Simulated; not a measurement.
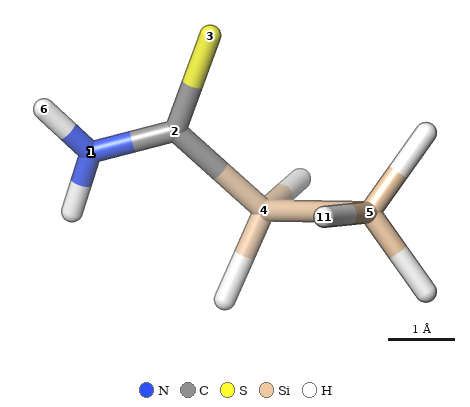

Figure 1. The input geometry (stick view, seen at a tilt; atoms are numbered from 1 in the order of the input). Bond lengths as drawn: C–N 1.33 Å, C–S 1.65 Å, C–Si 1.89 Å, H–N 1.01 Å, H–Si 1.48 to 1.50 Å and Si–Si 2.33 Å.

**Run report: CH₇NSSi₂, molecular dynamics (part 1 of 2)**

System: CH₇NSSi₂.
Method: RKS PBE-d4/6-31G*.

The geometry comes from this level: PBE0-D4/def2-TZVP. Figures and captions count atoms from 1; the log counts them from 0 in places.

Input file:
```yaml
crystal:
  periodic: [false, false, false]
  atoms:
    - {symbol: N, position_ang: [-2.041415, 1.230971, -0.191997]}
    - {symbol: C, position_ang: [-0.736954, 1.026668, -0.374277]}
    - {symbol: S, position_ang: [0.383990, 2.230374, -0.443810]}
    - {symbol: Si, position_ang: [-0.057993, -0.730082, -0.576520]}
    - {symbol: Si, position_ang: [1.821054, -0.913015, 0.797306]}
    - {symbol: H, position_ang: [-2.388513, 2.173478, -0.086113]}
    - {symbol: H, position_ang: [-2.694918, 0.467386, -0.154440]}
    - {symbol: H, position_ang: [-1.120094, -1.724956, -0.222004]}
    - {symbol: H, position_ang: [0.264663, -0.915566, -2.014838]}
    - {symbol: H, position_ang: [2.146086, -2.353882, 0.995343]}
    - {symbol: H, position_ang: [1.510988, -0.310022, 2.119516]}
    - {symbol: H, position_ang: [2.990006, -0.236356, 0.186035]}
basis:
  gaussian: {orbitals: "6-31G*"}
hamiltonian: {xc: {name: PBE}, dispersion: d4}
md: {timestep: 1 fs, n_steps: 50, ensemble: nvt_langevin, temperature: 300, initial_velocities: maxwell_boltzmann, friction: 0.01, seed: 330}
```

Machine: 4 threads of Arm Neoverse V1, 23 GiB of memory available, shared host.

Run as:
```bash
dft run in.yaml --threads 4 --pin off --events-out ev --progress --plain --max-ram 10444MiB
```

Log:
```
Functional definition: PBE
  name "PBE"
  cite "Perdew, Burke & Ernzerhof, Phys. Rev. Lett. 77, 3865 (1996) doi:10.1103/PhysRevLett.77.3865"
  parent pbe
  parameter kappa = 0.804
  parameter beta = 0.06672455060314922
  exchange = pbe_x(kappa = kappa, mu = beta*pi^2/3)
  correlation = pbe_c(beta = beta)
1277 factors; their error is unknown
mean field evaluation 1: about -29207.3663 eV, gradient 5.3e1 eV
mean field evaluation 2: about -29188.0919 eV, gradient 9.9e1 eV
mean field evaluation 4: about -29213.5117 eV, gradient 9.6e0 eV
mean field evaluation 8: about -29213.8470 eV, gradient 3.1e-1 eV
mean field evaluation 16: about -29213.7417 eV, gradient 8.8e-4 eV
mean field -29213.74170665 eV, -1073.5852059341 hartree, gradient 4.1e-5 eV, S^2 0.000000; 0 other end points of the search recorded, 0 dependent functions left out
the calculation of the forces begins
reference -29213.74174781 eV, -1073.5852074466 hartree; 32, 32 occupied and 69, 69 virtual orbitals, 1277 factors
md step     0: t =     0.00 fs  T =   275.0 K  F+E_penalty+E_count = -29214.07794309 eV  E_kin = 0.426558 eV  (29 SCF iters)
these checks for a lower state are left out or cut short: starts, cluster_reference, orbital_swaps, neighbouring_geometries, increment
1277 factors; their error is unknown
mean field -29213.72827191 eV, -1073.5847122164 hartree, gradient 1.1e-5 eV, S^2 0.000000; 0 other end points of the search recorded, 0 dependent functions left out
the calculation of the forces begins
reference -29213.72831313 eV, -1073.5847137314 hartree; 32, 32 occupied and 69, 69 virtual orbitals, 1277 factors
md step     1: t =     1.00 fs  T =   238.1 K  F+E_penalty+E_count = -29214.06412067 eV  E_kin = 0.369271 eV  (32 SCF iters, 3 dispersion substeps)
[... from here on the SCF iterations and repeated set-up lines of each step are left out, up to the last step ...]
md step     2: t =     2.00 fs  T =   235.7 K  F+E_penalty+E_count = -29214.05006522 eV  E_kin = 0.365565 eV  (32 SCF iters, 3 dispersion substeps)
md step     3: t =     3.00 fs  T =   240.3 K  F+E_penalty+E_count = -29214.04059526 eV  E_kin = 0.372804 eV  (33 SCF iters, 3 dispersion substeps)
md step     4: t =     4.00 fs  T =   233.5 K  F+E_penalty+E_count = -29214.02786399 eV  E_kin = 0.362122 eV  (32 SCF iters, 3 dispersion substeps)
md step     5: t =     5.00 fs  T =   223.1 K  F+E_penalty+E_count = -29214.00437077 eV  E_kin = 0.346036 eV  (32 SCF iters, 3 dispersion substeps)
md step     6: t =     6.00 fs  T =   214.2 K  F+E_penalty+E_count = -29213.98058244 eV  E_kin = 0.332257 eV  (32 SCF iters, 3 dispersion substeps)
md step     7: t =     7.00 fs  T =   218.1 K  F+E_penalty+E_count = -29213.96331200 eV  E_kin = 0.338354 eV  (33 SCF iters, 3 dispersion substeps)
md step     8: t =     8.00 fs  T =   217.2 K  F+E_penalty+E_count = -29213.94278419 eV  E_kin = 0.336917 eV  (33 SCF iters, 3 dispersion substeps)
md step     9: t =     9.00 fs  T =   212.1 K  F+E_penalty+E_count = -29213.91339485 eV  E_kin = 0.328940 eV  (33 SCF iters, 3 dispersion substeps)
md step    10: t =    10.00 fs  T =   195.8 K  F+E_penalty+E_count = -29213.88156101 eV  E_kin = 0.303685 eV  (33 SCF iters, 3 dispersion substeps)
md step    11: t =    11.00 fs  T =   183.4 K  F+E_penalty+E_count = -29213.86332445 eV  E_kin = 0.284426 eV  (33 SCF iters, 3 dispersion substeps)
md step    12: t =    12.00 fs  T =   194.6 K  F+E_penalty+E_count = -29213.86243699 eV  E_kin = 0.301779 eV  (33 SCF iters, 3 dispersion substeps)
md step    13: t =    13.00 fs  T =   191.1 K  F+E_penalty+E_count = -29213.86150391 eV  E_kin = 0.296381 eV  (33 SCF iters, 3 dispersion substeps)
md step    14: t =    14.00 fs  T =   200.8 K  F+E_penalty+E_count = -29213.84469300 eV  E_kin = 0.311417 eV  (33 SCF iters, 3 dispersion substeps)
md step    15: t =    15.00 fs  T =   190.3 K  F+E_penalty+E_count = -29213.81904197 eV  E_kin = 0.295137 eV  (33 SCF iters, 3 dispersion substeps)
md step    16: t =    16.00 fs  T =   181.1 K  F+E_penalty+E_count = -29213.80234424 eV  E_kin = 0.280950 eV  (33 SCF iters, 3 dispersion substeps)
md step    17: t =    17.00 fs  T =   180.8 K  F+E_penalty+E_count = -29213.78943588 eV  E_kin = 0.280383 eV  (31 SCF iters, 3 dispersion substeps)
md step    18: t =    18.00 fs  T =   166.5 K  F+E_penalty+E_count = -29213.77185076 eV  E_kin = 0.258194 eV  (33 SCF iters, 3 dispersion substeps)
md step    19: t =    19.00 fs  T =   147.8 K  F+E_penalty+E_count = -29213.75396826 eV  E_kin = 0.229288 eV  (33 SCF iters, 3 dispersion substeps)
md step    20: t =    20.00 fs  T =   173.8 K  F+E_penalty+E_count = -29213.75069810 eV  E_kin = 0.269533 eV  (33 SCF iters, 3 dispersion substeps)
md step    21: t =    21.00 fs  T =   196.0 K  F+E_penalty+E_count = -29213.77211078 eV  E_kin = 0.304018 eV  (33 SCF iters, 3 dispersion substeps)
md step    22: t =    22.00 fs  T =   206.3 K  F+E_penalty+E_count = -29213.79374549 eV  E_kin = 0.320004 eV  (33 SCF iters, 3 dispersion substeps)
md step    23: t =    23.00 fs  T =   216.8 K  F+E_penalty+E_count = -29213.79483903 eV  E_kin = 0.336215 eV  (32 SCF iters, 3 dispersion substeps)
md step    24: t =    24.00 fs  T =   209.5 K  F+E_penalty+E_count = -29213.77796822 eV  E_kin = 0.324961 eV  (33 SCF iters, 3 dispersion substeps)
md step    25: t =    25.00 fs  T =   206.7 K  F+E_penalty+E_count = -29213.76857241 eV  E_kin = 0.320560 eV  (32 SCF iters, 3 dispersion substeps)
md step    26: t =    26.00 fs  T =   231.5 K  F+E_penalty+E_count = -29213.78071476 eV  E_kin = 0.359064 eV  (32 SCF iters, 3 dispersion substeps)
md step    27: t =    27.00 fs  T =   245.4 K  F+E_penalty+E_count = -29213.79947310 eV  E_kin = 0.380665 eV  (32 SCF iters, 3 dispersion substeps)
md step    28: t =    28.00 fs  T =   234.0 K  F+E_penalty+E_count = -29213.81497911 eV  E_kin = 0.363032 eV  (32 SCF iters, 3 dispersion substeps)
md step    29: t =    29.00 fs  T =   268.0 K  F+E_penalty+E_count = -29213.83436244 eV  E_kin = 0.415683 eV  (32 SCF iters, 3 dispersion substeps)
md step    30: t =    30.00 fs  T =   253.6 K  F+E_penalty+E_count = -29213.84703528 eV  E_kin = 0.393304 eV  (32 SCF iters, 3 dispersion substeps)
md step    31: t =    31.00 fs  T =   248.5 K  F+E_penalty+E_count = -29213.83953706 eV  E_kin = 0.385395 eV  (33 SCF iters, 3 dispersion substeps)
md step    32: t =    32.00 fs  T =   258.6 K  F+E_penalty+E_count = -29213.81696649 eV  E_kin = 0.401046 eV  (33 SCF iters, 3 dispersion substeps)
md step    33: t =    33.00 fs  T =   271.1 K  F+E_penalty+E_count = -29213.79244475 eV  E_kin = 0.420546 eV  (33 SCF iters, 3 dispersion substeps)
md step    34: t =    34.00 fs  T =   278.0 K  F+E_penalty+E_count = -29213.77807939 eV  E_kin = 0.431284 eV  (33 SCF iters, 3 dispersion substeps)
md step    35: t =    35.00 fs  T =   289.2 K  F+E_penalty+E_count = -29213.78431012 eV  E_kin = 0.448564 eV  (33 SCF iters, 3 dispersion substeps)
md step    36: t =    36.00 fs  T =   300.7 K  F+E_penalty+E_count = -29213.81312939 eV  E_kin = 0.466417 eV  (31 SCF iters, 3 dispersion substeps)
md step    37: t =    37.00 fs  T =   301.2 K  F+E_penalty+E_count = -29213.85333255 eV  E_kin = 0.467164 eV  (33 SCF iters, 3 dispersion substeps)
md step    38: t =    38.00 fs  T =   318.5 K  F+E_penalty+E_count = -29213.89314747 eV  E_kin = 0.494047 eV  (33 SCF iters, 3 dispersion substeps)
md step    39: t =    39.00 fs  T =   367.4 K  F+E_penalty+E_count = -29213.92421487 eV  E_kin = 0.569816 eV  (32 SCF iters, 3 dispersion substeps)
md step    40: t =    40.00 fs  T =   337.2 K  F+E_penalty+E_count = -29213.92029315 eV  E_kin = 0.523111 eV  (31 SCF iters, 3 dispersion substeps)
md step    41: t =    41.00 fs  T =   287.2 K  F+E_penalty+E_count = -29213.89353982 eV  E_kin = 0.445491 eV  (31 SCF iters, 3 dispersion substeps)
md step    42: t =    42.00 fs  T =   282.0 K  F+E_penalty+E_count = -29213.88074596 eV  E_kin = 0.437463 eV  (32 SCF iters, 3 dispersion substeps)
md step    43: t =    43.00 fs  T =   285.3 K  F+E_penalty+E_count = -29213.88098933 eV  E_kin = 0.442511 eV  (32 SCF iters, 3 dispersion substeps)
md step    44: t =    44.00 fs  T =   305.5 K  F+E_penalty+E_count = -29213.88660202 eV  E_kin = 0.473937 eV  (31 SCF iters, 3 dispersion substeps)
md step    45: t =    45.00 fs  T =   298.3 K  F+E_penalty+E_count = -29213.89290028 eV  E_kin = 0.462771 eV  (32 SCF iters, 3 dispersion substeps)
md step    46: t =    46.00 fs  T =   301.8 K  F+E_penalty+E_count = -29213.89665662 eV  E_kin = 0.468084 eV  (33 SCF iters, 3 dispersion substeps)
md step    47: t =    47.00 fs  T =   302.4 K  F+E_penalty+E_count = -29213.89590616 eV  E_kin = 0.469044 eV  (32 SCF iters, 3 dispersion substeps)
md step    48: t =    48.00 fs  T =   326.2 K  F+E_penalty+E_count = -29213.87563230 eV  E_kin = 0.505908 eV  (32 SCF iters, 3 dispersion substeps)
md step    49: t =    49.00 fs  T =   278.5 K  F+E_penalty+E_count = -29213.82226184 eV  E_kin = 0.431916 eV  (32 SCF iters, 3 dispersion substeps)
these checks for a lower state are left out or cut short: starts, cluster_reference, orbital_swaps, neighbouring_geometries, increment
1277 factors; their error is unknown
mean field -29213.41931012 eV, -1073.5733580801 hartree, gradient 1.2e-5 eV, S^2 0.000000; 0 other end points of the search recorded, 0 dependent functions left out
the calculation of the forces begins
reference -29213.41935164 eV, -1073.5733596061 hartree; 32, 32 occupied and 69, 69 virtual orbitals, 1277 factors
1277 factors; their error is unknown
mean field evaluation 416: about -29206.8516 eV, gradient 5.4e1 eV
mean field -29213.41931012 eV, -1073.5733580801 hartree, gradient 1.8e-5 eV, S^2 0.000000; 1 other end points of the search recorded, 0 dependent functions left out
the calculation of the forces begins
reference -29213.41935164 eV, -1073.5733596061 hartree; 32, 32 occupied and 69, 69 virtual orbitals, 1277 factors
md step    50: t =    50.00 fs  T =   240.7 K  F+E_penalty+E_count = -29213.75701302 eV  E_kin = 0.373393 eV  (29 SCF iters, 3 dispersion substeps)
```

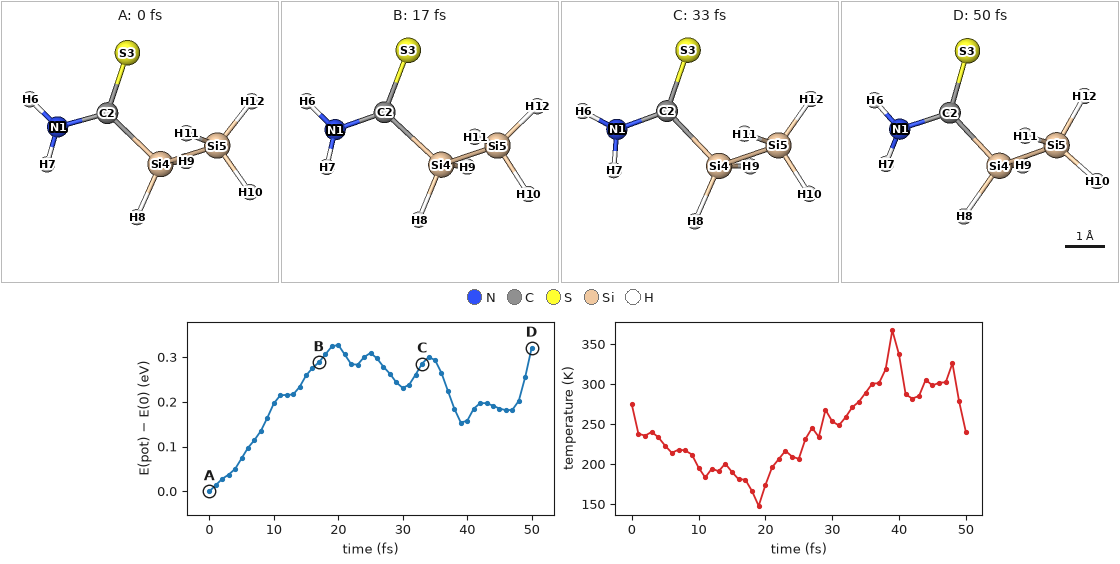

Figure 2. Frames of the molecular dynamics (ball-and-stick, seen at a tilt) above the curves, on which the letters mark them. The trajectory kept here has 51 frames over 50 fs. The temperature starts at 275 K, ranges from 148 to 367 K and averages 281 K over the second half. The potential energy ends 0.321 eV above its first value. After an unweighted best fit of the last frame on the first, the root-mean-square displacement is 0.18 Å, and H10 has moved furthest (0.35 Å).

Timing: the run behind this (12 atoms in its input) took 63 s of wall time on 4 threads of Arm Neoverse V1. The machine was shared with other jobs. The program was a development build.
